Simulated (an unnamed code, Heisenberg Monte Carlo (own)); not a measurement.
# LiMnO2: checking a spin model with pencil and paper

The couplings of LiMnO2 come from one DFT run. What ordering temperature do they give in mean field, and can the program's values be reproduced by hand?

Method: LDA with U = 5.2 eV on Mn d; plane-wave spin-polarised DFT, collinear, default PAW files, exchange couplings from one run's states, in the unnamed code.

In doubt: couplings from runs with rigid moments are approximate, which bears on exchange couplings and what follows from them.

## 1. Set-up

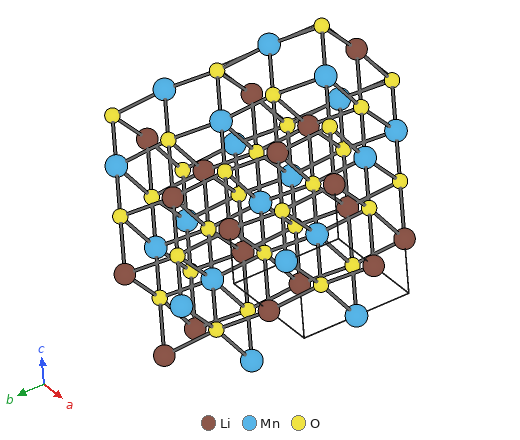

Start, viewed from a free direction; lithium brown, manganese blue, oxygen yellow. 1×2×1 cells are drawn. This picture shows the conventional cell, with its axes. Some periodic images of atoms are drawn too.

## 2. What the run gave

input.yaml reads:

```yaml
crystal:
  lattice:
    - [-2.0427649393, 2.0427649393, 4.2240672666]
    - [2.0427649393, -2.0427649393, 4.2240672666]
    - [2.0427649393, 2.0427649393, -4.2240672666]
  atoms:
    - { symbol: Li, position: [0.25084443, 0.75084444, 0.5] }
    - { symbol: Li, position: [0.50084443, 0.50084443, 0.0] }
    - { symbol: Mn, position: [0.7501228, 0.2501228, 0.5], spin: 3.6 }
    - { symbol: Mn, position: [0.0001228, 0.0001228, 0.0], spin: 3.6 }
    - { symbol: O, position: [0.23271504, 0.23271504, 0.0] }
    - { symbol: O, position: [0.76736596, 0.76736596, 0.0] }
    - { symbol: O, position: [0.51736595, 0.01736595, 0.5] }
    - { symbol: O, position: [0.98271504, 0.48271504, 0.5] }
magnetization:
  spin_polarized: true
kpoints:
  mp_grid: { grid: [10, 10, 10] }
  band_path:
    path:
      - [0.0, 0.0, 0.0]
      - [0.0, 0.0, 0.5]
      - [0.25, 0.25, 0.25]
      - [0.0, 0.5, 0.0]
      - [0.0, 0.0, 0.0]
      - [0.5, 0.5, -0.5]
      - [0.308467584, 0.691532416, -0.308467584]
    npoints: 11
hamiltonian:
  xc: lda
  hubbard:
    sites: [{ species: Mn, l: d, u_eff: 5.2, starting_ns: occupation_matrices }]
    projectors: ortho-atomic
scf:
  occupations: { method: fermi_dirac, width: 0.1 }
  lower_state_search: "off"
output:
  write_bands: true
  eigenstates:
    nscf_kmesh: { grid: [10, 10, 10] }
    top_band: c45
    exchange_couplings: { magnetic: [{ species: Mn }] }
checkpoint:
  read: ground.run
```

Launch:

```bash
$ dft run input.yaml --threads 4 --pin off --max-ram 8192MiB --backend cpu --events-out ev --progress --plain --runs-dir out
```

Numbers of over 12 decimals in the logs are rounded to 6 here.

The log of the run:

```text
[...]
k-point 0 ↑: bands = [... 26 lower, 6.4148, 6.4778, 6.4778, 6.8578, 6.8578, 8.0387, 8.0387, 8.1703, ... 8 higher]
  k-point 1 ↑: bands = [... 26 lower, 6.3230, 6.8548, 6.9543, 6.9837, 7.3115, 7.7480, 8.3074, 8.4384, ... 8 higher]
  k-point 2 ↑: bands = [... 26 lower, 6.1275, 7.1145, 7.2928, 7.3726, 7.5381, 7.7776, 8.9046, 9.3295, ... 8 higher]
  k-point 101 ↓: bands = [... 26 lower, 12.5773, 12.5773, 12.9413, 12.9413, 13.4804, 13.4804, 13.6625, 13.6625, ... 8 higher]
Occupation matrices written to <dir>
[key lines of the parts left out:]
SCF converged after 13 iterations
Magnetization: 8.0000 μB (34.0000 up, 26.0000 down)
Free energy (F): -10306.644442 eV
Fermi energy:    9.973510 eV
```

Wall time 16 min (4 threads of Arm Neoverse V1, shared host); peak memory 2.2 GiB.

This run about the ferromagnetic state, at constrained moments, gave the couplings below. The convention is E = −Σ J_ij e_i·e_j over ordered pairs of unit vectors, so every pair counts twice and J > 0 favours parallel moments. The Mn atoms that carry the moments see the same couplings, so one of them stands for all; s is +1 for neighbours whose moment is parallel in this state and −1 for opposed ones.

```
distance (Å)  neighbours z   s  J (meV)
        2.94             4  +1     1.19
        4.09             4  +1       26
        5.03             8  +1    0.189
```

Shells beyond 5.03 Å are left out: from this cut on the running sum stays, over the next shells, within 2.5 % of the sum out to 11.6 Å, so closeness to the program's value is partly built in; the exercise shows the formula.

## 3. Mean-field temperature

In mean field each spin sees h = 2 J₀ m along its own direction, with J₀ = Σ z s J (the 2 comes from counting each pair twice). For classical unit spins m = coth x − 1/x with x = h/k_BT, which is x/3 for small x, so order sets in at k_BT = 2 J₀/3.

| distance (Å) | z × s × J | term (meV) | running J₀ (meV) | 2 J₀/3k_B (K) |
| --- | --- | --- | --- | --- |
| 2.94 | 4 × (+1) × (1.19) | 4.76 | 4.76 | 36.8 |
| 4.09 | 4 × (+1) × (26) | 104 | 109 | 841 |
| 5.03 | 8 × (+1) × (0.189) | 1.51 | 110 | 853 |

With k_B = 0.08617 meV/K: T = 2 × 110.3 / (3 × 0.08617) = 853 K. The program, summing all shells, gives 867 K.

## 4. A check against total energies

The energy of a collinear order is −Σ z s J a spin, with the signs s of that order. Summed by program over every pair out to 11.6 Å, against the free energies of self-consistent runs at a smearing of 0.1 eV (meV a magnetic atom, above «ferro ++»; q in fractions of the reciprocal vectors of the smallest cell):

| typed order | from the couplings | self-consistent | largest moment (μB) |
| --- | --- | --- | --- |
| antiferro q=(1/2,1/2,1/2) +−+− | 11.1 | 10.5 | 3.54 |
| antiferro +− | 15.5 | 17.1 | 3.53 |
| antiferro q=(0,1/2,0) +−−+ | 115 | 151 | 3.46 |
| antiferro q=(0,1/2,0) +−+− | 112 | 166 | 3.48 |
| antiferro q=(0,0,1/2) +−+− | 218 | 219 | 3.40 |

## 5. Summary of results

| Item | Value |
| --- | --- |
| J₀ from the table | 110 meV |
| mean-field temperature by hand | 853 K |
| mean-field temperature of the program | 867 K |

In words: The table gives J₀ = 110 meV and a mean-field temperature of 853 K, 1.6 % from the program's value. Summed by distance, the neighbours at 4.09 Å support the order most, with 104 meV. The couplings miss the energies of the other orders by up to 33 %; leaving out the last 1 Å of pairs moves the sums by up to 0.0525 meV. Fluctuations lower the estimate: 520 K by Tyablikov, 491 K by Monte Carlo (own code), smoothed heat-capacity peak and 531 K by its susceptibility peak, against 867 K in mean field.

**Limits.** In sibling runs with other settings (the kind of rotation and strain; 7 of 7 at rigid moments) the mean-field temperature, where this order stays the lowest by its couplings, runs from 777 to 1010 K. This exercise is set only for crystals whose listed pairs give the program's mean-field value within 4 %, so that agreement is no test of the method. Temperatures are for classical spins of fixed length. The cell is a computed entry of a database, at its computed volume; whether it is the phase that this substance takes at low temperature was not checked, so the results belong to this structure alone. The program's own search for lower states was off in the run that this rests on. This state has no gap, for one spin at least. Whether the real crystal is a metal was not checked: correlation or a distortion that this level or cell lacks can open a gap in such compounds, and a U can create order in a metal.

[Logs and program files are shortened in this print: banners, set-up blocks, solver, clock and traceback lines can be left out without a mark of their own.]

[Logs are printed without paths, hosts, clocks, repeated set-up lines and the standing remarks that a program may print on its own settings, such as how far it seeks lower states.]

[Hosts, paths, dates, database ids (printed as entryN), source tags and the programs' standing remarks are cut or masked in the printed files.]

[Where a cell is said to come from a database of computed structures, the database is the Materials Project.]
